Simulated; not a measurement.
# TiO2: a frozen normal mode

Aim: for TiO2, freeze in mode 4 at growing amplitude.

Method: DFT r2SCAN+U, scalar-relativistic, plane waves, PAW.

### 1 The structure to begin with

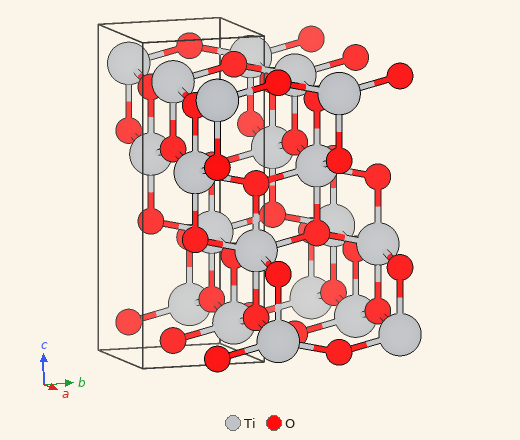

Start, viewed slightly off an axis; titanium light grey, oxygen red. 2×2×1 cells are drawn. The cell drawn here is the conventional one.

Coordinates:

```cif
data_structure
_symmetry_space_group_name_H-M 'I4_1/amd:1'
_symmetry_Int_Tables_number 141
_cell_length_a 3.7969
_cell_length_b 3.7969
_cell_length_c 9.6602
_cell_angle_alpha 90.000
_cell_angle_beta 90.000
_cell_angle_gamma 90.000
_cell_volume 139.26
loop_
_atom_site_label
_atom_site_type_symbol
_atom_site_symmetry_multiplicity
_atom_site_Wyckoff_symbol
_atom_site_fract_x
_atom_site_fract_y
_atom_site_fract_z
_atom_site_occupancy
Ti1 Ti 4 a 0.00000 0.50000 0.25000 1
O1 O 8 e 0.00000 0.50000 0.45614 1
```

It goes back to an entry of the Materials Project, which need not be the stable form.

It is the result of an earlier relaxation at this level (volume 11.61 Å³/atom; gap on the mesh: 3.16 eV).

### 2 The reference cell

Reference values: F = -7286.1810 eV; pressure 0.00 GPa; largest force 0.002 eV/Å; gap on the mesh 3.16 eV. It was computed beforehand with the settings of the runs below.

### 3 The scan: a frozen normal mode

Mode 4 of the phonon run on this cell, counted from the lowest, is frozen in: each atom moves by x times its row below, so x is the largest displacement.

```
atom      ux      uy      uz
 Ti1  -0.707  -0.707   0.005
 Ti2   0.707   0.707  -0.005
  O3   0.404   0.404  -0.003
  O4  -0.404  -0.404   0.003
  O5   0.142   0.142  -0.001
  O6  -0.142  -0.142   0.001
```

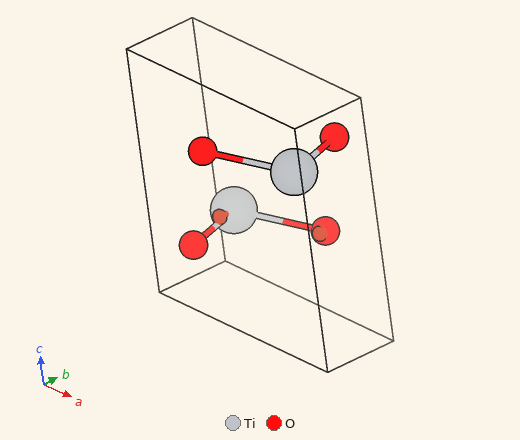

The mode's pattern as arrows, enlarged. Each atom of the cell is drawn once.

### 4 Point x = -0.300 Å

input.yaml reads:

```yaml
crystal:
  lattice:
    - [2.6847585539, -2.6847645963, -0.0201584547]
    - [2.6847585539, 2.6847645963, -0.0201584547]
    - [-2.6485578781, 0.0, 4.8501018565]
  atoms:
    - { symbol: Ti, position: [0.1249959494, 0.9540184261, 0.2500021286] }
    - { symbol: Ti, position: [0.8750040506, 0.0459815739, 0.7499978714] }
    - { symbol: O, position: [0.3311331236, 0.0359663771, 0.6622679859] }
    - { symbol: O, position: [0.6688668764, 0.9640336229, 0.3377320141] }
    - { symbol: O, position: [0.9188720672, 0.6529838306, 0.8377315489] }
    - { symbol: O, position: [0.0811279328, 0.3470161694, 0.1622684511] }
basis:
  ecutwfc: 500
kpoints:
  mp_grid: { grid: [6, 6, 6] }
hamiltonian:
  xc: r2scan
  hubbard: { sites: [{ species: Ti, l: d, u_eff: 4.0 }] }
scf:
  occupations: { method: gaussian, width: 0.05 }
output:
  forces: true
  stress: true
  eigenvalues: true
```

On the command line:

```console
> dft run input.yaml --threads 2 --pin off --max-ram 5120MiB --backend cpu --events-out ev --progress --plain --runs-dir out
```

Standard output (excerpt; [...] marks lines left out):

```text
Warning: 2 symmetry operations that the atoms keep within the bar at which the run's group was sought (crystal.symmetry.tolerance 1.0e-5, or twice it) were not taken beside the 2 unitary ones that the detection took (of a slab, those that keep its plane). If the more symmetric cell is [...]
Warning: RAYON_NUM_THREADS=2 ignored (pool sized by the plan → 2); use --threads N
Ti: projections on atomic orbitals take those of the free atom [Ne] 3s2 3p6 3d2 4s2, of charge +0.00 (hamiltonian.pseudopotentials.projection_atoms); the dataset's partial waves leave at most 4.1e-7 of an orbital's norm unspanned inside its sphere
O: projections on atomic orbitals take those of the free atom [He] 2s2 2p4, of charge +0.00 (hamiltonian.pseudopotentials.projection_atoms); the dataset's partial waves leave at most 1.9e-8 of an orbital's norm unspanned inside its sphere
[...]
Pseudopotentials: kind: paw
Pseudopotential: Ti, paw, valence charge 12, recommended cutoff 500 eV (meta_gga), Ti.paw
Pseudopotential: O, paw, valence charge 6, recommended cutoff 500 eV (meta_gga), O.paw
Functional definition: r2SCAN
[...]
Crystal: 6 atoms, lattice volume = 69.632 Å³
Basis set: ecut = 500 eV, 1741 PW (Γ), exchange–correlation on 120×120×180 points (64 copies of the dense FFT grid, shifted against one another)
Bands: 30, of which v1, the nominal top of the filled ones, is band 24 counted from 1 (23 counted from 0)
Symmetry: 2 space group operations
Space group: P-1 (ITA 2), of the structure as read, at distance tolerance 4.1e-5 Å
k-points: 112 of 216
[...]
SCF iter   1: F=—  HF=-7286.116985 eV  |F-HF|=—  |Δ(HF+E_count)|=         —  Δρ=9.93e-2  dr2=7.16e0  dr2_τ=1.09e0  ethr=3.10e-3  ⟨swp⟩=5.7  Hψ=13694  notcnv=0
[...]
SCF iter  10: F=-7285.357496 eV  HF=-7285.357496 eV  |F-HF|=6.92e-9  |Δ(HF+E_count)|=   5.04e-8  Δρ=4.24e-6  dr2=1.34e-8  dr2_τ=9.88e-10  ethr=2.08e-10  ⟨swp⟩=10.9  Hψ=14495  notcnv=0
[...]
SCF converged after 10 iterations
Free energy (F): -7285.357496 eV
[...]
E sigma→0 (E₀):  -7285.357496 eV
Fermi energy:    8.701048 eV
[...]
--- Forces (eV/Å), atoms counted from 1 ---
  atom   1  Ti    -2.56616608    -2.58154066     2.05167290
  atom   2  Ti     2.56616608     2.58154066    -2.05167290
  atom   3  O      0.26599735     0.26708217    -0.20431546
  atom   4  O     -0.26599735    -0.26708217     0.20431546
  atom   5  O     -1.00520129    -1.01071566     0.74036847
  atom   6  O      1.00520129     1.01071566    -0.74036847
[...]
--- Stress (GPa, compression-positive) ---
        8.979476      10.933383      -8.637584
       10.933383       9.110969      -8.670458
       -8.637574      -8.670450       2.378820
  P = ⅓ Tr σ = 6.8231 GPa (68.231 kbar)
--- Band table (eV; the first three rows and the last of 112) ---
[...]
Occupation matrices written to <dir>
```

Wall time 21 s (2 threads of Arm Neoverse V2, shared host); peak memory 0.89 GiB.

### 5 x = 0.225 Å

input.yaml reads:

```yaml
crystal:
  lattice:
    - [2.6847585539, -2.6847645963, -0.0201584547]
    - [2.6847585539, 2.6847645963, -0.0201584547]
    - [-2.6485578781, 0.0, 4.8501018565]
  atoms:
    - { symbol: Ti, position: [0.1249940869, 0.8157451315, 0.2499984036] }
    - { symbol: Ti, position: [0.8750059131, 0.1842548685, 0.7500015964] }
    - { symbol: O, position: [0.3311346909, 0.11500026, 0.6622711207] }
    - { symbol: O, position: [0.6688653091, 0.88499974, 0.3377288793] }
    - { symbol: O, position: [0.9188709068, 0.6807775934, 0.8377292282] }
    - { symbol: O, position: [0.0811290932, 0.3192224066, 0.1622707718] }
basis:
  ecutwfc: 500
kpoints:
  mp_grid: { grid: [6, 6, 6] }
hamiltonian:
  xc: r2scan
  hubbard: { sites: [{ species: Ti, l: d, u_eff: 4.0 }] }
scf:
  occupations: { method: gaussian, width: 0.05 }
output:
  forces: true
  stress: true
  eigenvalues: true
```

On the command line:

```console
> dft run input.yaml --threads 2 --pin off --max-ram 5120MiB --backend cpu --events-out ev --progress --plain --runs-dir out
```

Standard output (excerpt; [...] marks lines left out):

```text
Warning: 2 symmetry operations that the atoms keep within the bar at which the run's group was sought (crystal.symmetry.tolerance 1.0e-5, or twice it) were not taken beside the 2 unitary ones that the detection took (of a slab, those that keep its plane). If the more symmetric cell is [...]
Warning: RAYON_NUM_THREADS=2 ignored (pool sized by the plan → 2); use --threads N
Ti: projections on atomic orbitals take those of the free atom [Ne] 3s2 3p6 3d2 4s2, of charge +0.00 (hamiltonian.pseudopotentials.projection_atoms); the dataset's partial waves leave at most 4.1e-7 of an orbital's norm unspanned inside its sphere
O: projections on atomic orbitals take those of the free atom [He] 2s2 2p4, of charge +0.00 (hamiltonian.pseudopotentials.projection_atoms); the dataset's partial waves leave at most 1.9e-8 of an orbital's norm unspanned inside its sphere
[...]
Pseudopotentials: kind: paw
Pseudopotential: Ti, paw, valence charge 12, recommended cutoff 500 eV (meta_gga), Ti.paw
[...]
k-points: 112 of 216
[...]
SCF iter   1: F=—  HF=-7286.566272 eV  |F-HF|=—  |Δ(HF+E_count)|=         —  Δρ=1.01e-1  dr2=7.51e0  dr2_τ=1.09e0  ethr=3.10e-3  ⟨swp⟩=5.6  Hψ=13645  notcnv=0
[...]
SCF iter  10: F=-7285.783699 eV  HF=-7285.783699 eV  |F-HF|=1.10e-9  |Δ(HF+E_count)|=   5.19e-8  Δρ=3.16e-6  dr2=7.43e-9  dr2_τ=6.19e-10  ethr=2.08e-10  ⟨swp⟩=10.8  Hψ=14197  notcnv=0
[...]
SCF converged after 10 iterations
Free energy (F): -7285.783699 eV
[...]
E sigma→0 (E₀):  -7285.783699 eV
Fermi energy:    8.618475 eV
[...]
--- Forces (eV/Å), atoms counted from 1 ---
  atom   1  Ti     1.51571295     1.50699433     1.13680201
  atom   2  Ti    -1.51571295    -1.50699433    -1.13680201
  atom   3  O     -0.19389745    -0.19309612    -0.15477630
  atom   4  O      0.19389745     0.19309612     0.15477630
  atom   5  O      0.41631573     0.41348969     0.39484741
  atom   6  O     -0.41631573    -0.41348969    -0.39484741
[...]
--- Stress (GPa, compression-positive) ---
        5.212230       6.196325       5.958303
        6.196324       5.125994       5.946261
        5.958303       5.946261       0.531614
  P = ⅓ Tr σ = 3.6233 GPa (36.233 kbar)
--- Band table (eV; the first three rows and the last of 112) ---
[...]
Occupation matrices written to <dir>
```

It took 22 s on 2 threads of Arm Neoverse V2, shared host; peak memory 0.89 GiB.

### 6 Point x = -0.150 Å

input.yaml reads:

```yaml
crystal:
  lattice:
    - [2.6847585539, -2.6847645963, -0.0201584547]
    - [2.6847585539, 2.6847645963, -0.0201584547]
    - [-2.6485578781, 0.0, 4.8501018565]
  atoms:
    - { symbol: Ti, position: [0.1249954172, 0.9145117705, 0.2500010643] }
    - { symbol: Ti, position: [0.8750045828, 0.0854882295, 0.7499989357] }
    - { symbol: O, position: [0.3311335714, 0.0585474865, 0.6622688816] }
    - { symbol: O, position: [0.6688664286, 0.9414525135, 0.3377311184] }
    - { symbol: O, position: [0.9188717356, 0.6609249057, 0.8377308859] }
    - { symbol: O, position: [0.0811282644, 0.3390750943, 0.1622691141] }
basis:
  ecutwfc: 500
kpoints:
  mp_grid: { grid: [6, 6, 6] }
hamiltonian:
  xc: r2scan
  hubbard: { sites: [{ species: Ti, l: d, u_eff: 4.0 }] }
scf:
  occupations: { method: gaussian, width: 0.05 }
output:
  forces: true
  stress: true
  eigenvalues: true
  write_density: true
  write_potential: true
  elf: true
  volumetric_format: npy
```

On the command line:

```console
> dft run input.yaml --threads 2 --pin off --max-ram 5120MiB --backend cpu --events-out ev --progress --plain --runs-dir out
```

Standard output (excerpt; [...] marks lines left out):

```text
Warning: 2 symmetry operations that the atoms keep within the bar at which the run's group was sought (crystal.symmetry.tolerance 1.0e-5, or twice it) were not taken beside the 2 unitary ones that the detection took (of a slab, those that keep its plane). If the more symmetric cell is [...]
Warning: RAYON_NUM_THREADS=2 ignored (pool sized by the plan → 2); use --threads N
Ti: projections on atomic orbitals take those of the free atom [Ne] 3s2 3p6 3d2 4s2, of charge +0.00 (hamiltonian.pseudopotentials.projection_atoms); the dataset's partial waves leave at most 4.1e-7 of an orbital's norm unspanned inside its sphere
O: projections on atomic orbitals take those of the free atom [He] 2s2 2p4, of charge +0.00 (hamiltonian.pseudopotentials.projection_atoms); the dataset's partial waves leave at most 1.9e-8 of an orbital's norm unspanned inside its sphere
[...]
Pseudopotentials: kind: paw
Pseudopotential: Ti, paw, valence charge 12, recommended cutoff 500 eV (meta_gga), Ti.paw
[...]
k-points: 112 of 216
[...]
SCF iter   1: F=—  HF=-7286.840498 eV  |F-HF|=—  |Δ(HF+E_count)|=         —  Δρ=1.02e-1  dr2=7.83e0  dr2_τ=1.10e0  ethr=3.10e-3  ⟨swp⟩=5.6  Hψ=13622  notcnv=0
[...]
SCF iter  10: F=-7286.028226 eV  HF=-7286.028226 eV  |F-HF|=2.86e-9  |Δ(HF+E_count)|=   1.94e-8  Δρ=2.51e-6  dr2=4.77e-9  dr2_τ=5.24e-10  ethr=2.08e-10  ⟨swp⟩=15.0  Hψ=24456  notcnv=0
[...]
SCF converged after 10 iterations
Free energy (F): -7286.028226 eV
[...]
E sigma→0 (E₀):  -7286.028226 eV
Fermi energy:    8.540739 eV
[...]
--- Forces (eV/Å), atoms counted from 1 ---
  atom   1  Ti    -0.76539532    -0.76934346     0.51827450
  atom   2  Ti     0.76539532     0.76934346    -0.51827450
  atom   3  O      0.11843109     0.11865761    -0.08686414
  atom   4  O     -0.11843109    -0.11865761     0.08686414
  atom   5  O     -0.10441683    -0.10569056     0.17389204
  atom   6  O      0.10441683     0.10569056    -0.17389204
[...]
--- Stress (GPa, compression-positive) ---
        2.241253       2.703689      -3.767724
        2.703690       2.300466      -3.772482
       -3.767732      -3.772488       0.071333
  P = ⅓ Tr σ = 1.5377 GPa (15.377 kbar)
--- Band table (eV; the first three rows and the last of 112) ---
[...]
Occupation matrices written to <dir>
```

Wall time 25 s (2 threads of Arm Neoverse V2, shared host); peak memory 0.88 GiB.

The maps below are laid out on this run's own conventional cell (a, b, c = 10.380, 3.797, 3.797 Å).

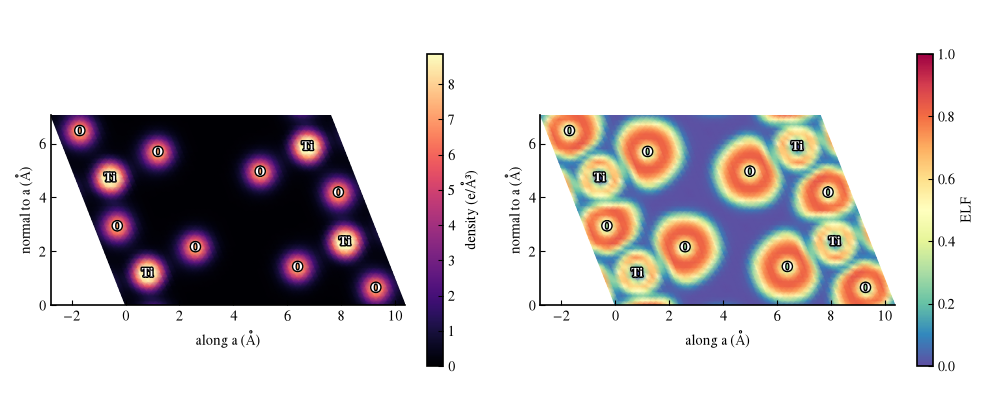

Density (left) and ELF (right) in a lattice plane of the grid's cell (edges 10.38 and 3.80 Å, at 0.000 of the third edge), which holds Ti and O. Only atoms in the plane are labelled; the density scale stops at 8.86 e/Å³. Both are smooth fields of the valence electrons: close to the nuclei they are not physical.

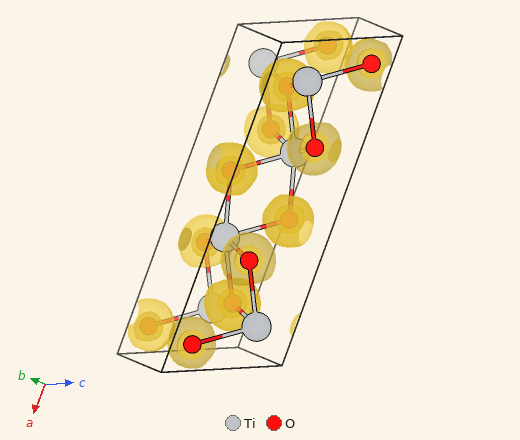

Surface of ELF = 0.77, drawn in one cell.

Outside the cores ELF peaks at 0.85 in the shell around O, 0.6 Å from O; 0.83 beside O, off the lines to its neighbours, 0.6 Å from O.

### 7 x = 0.075 Å

input.yaml reads:

```yaml
crystal:
  lattice:
    - [2.6847585539, -2.6847645963, -0.0201584547]
    - [2.6847585539, 2.6847645963, -0.0201584547]
    - [-2.6485578781, 0.0, 4.8501018565]
  atoms:
    - { symbol: Ti, position: [0.124994619, 0.8552517871, 0.2499994679] }
    - { symbol: Ti, position: [0.875005381, 0.1447482129, 0.7500005321] }
    - { symbol: O, position: [0.3311342431, 0.0924191506, 0.662270225] }
    - { symbol: O, position: [0.6688657569, 0.9075808494, 0.337729775] }
    - { symbol: O, position: [0.9188712383, 0.6728365183, 0.8377298913] }
    - { symbol: O, position: [0.0811287617, 0.3271634817, 0.1622701087] }
basis:
  ecutwfc: 500
kpoints:
  mp_grid: { grid: [6, 6, 6] }
hamiltonian:
  xc: r2scan
  hubbard: { sites: [{ species: Ti, l: d, u_eff: 4.0 }] }
scf:
  occupations: { method: gaussian, width: 0.05 }
output:
  forces: true
  stress: true
  eigenvalues: true
```

On the command line:

```console
> dft run input.yaml --threads 2 --pin off --max-ram 5120MiB --backend cpu --events-out ev --progress --plain --runs-dir out
```

Standard output (excerpt; [...] marks lines left out):

```text
[...]
SCF converged after 10 iterations
Free energy (F): -7286.146799 eV
[...]
E sigma→0 (E₀):  -7286.146799 eV
Fermi energy:    8.496665 eV
[...]
--- Forces (eV/Å), atoms counted from 1 ---
  atom   1  Ti     0.30506736     0.30400192     0.12630764
  atom   2  Ti    -0.30506736    -0.30400192    -0.12630764
  atom   3  O     -0.05461751    -0.05483151    -0.02289829
  atom   4  O      0.05461751     0.05483151     0.02289829
  atom   5  O     -0.00082369    -0.00103209     0.04164395
  atom   6  O      0.00082369     0.00103209    -0.04164395
[...]
--- Stress (GPa, compression-positive) ---
        0.605493       0.696766       1.787625
        0.696766       0.581928       1.786667
        1.787623       1.786666      -0.062749
  P = ⅓ Tr σ = 0.3749 GPa (3.749 kbar)
--- Band table (eV; the first three rows and the last of 112) ---
[...]
Occupation matrices written to <dir>
```

Wall time 23 s (2 threads of Arm Neoverse V2, shared host); peak memory 0.89 GiB.

[end of part 1 of 2]
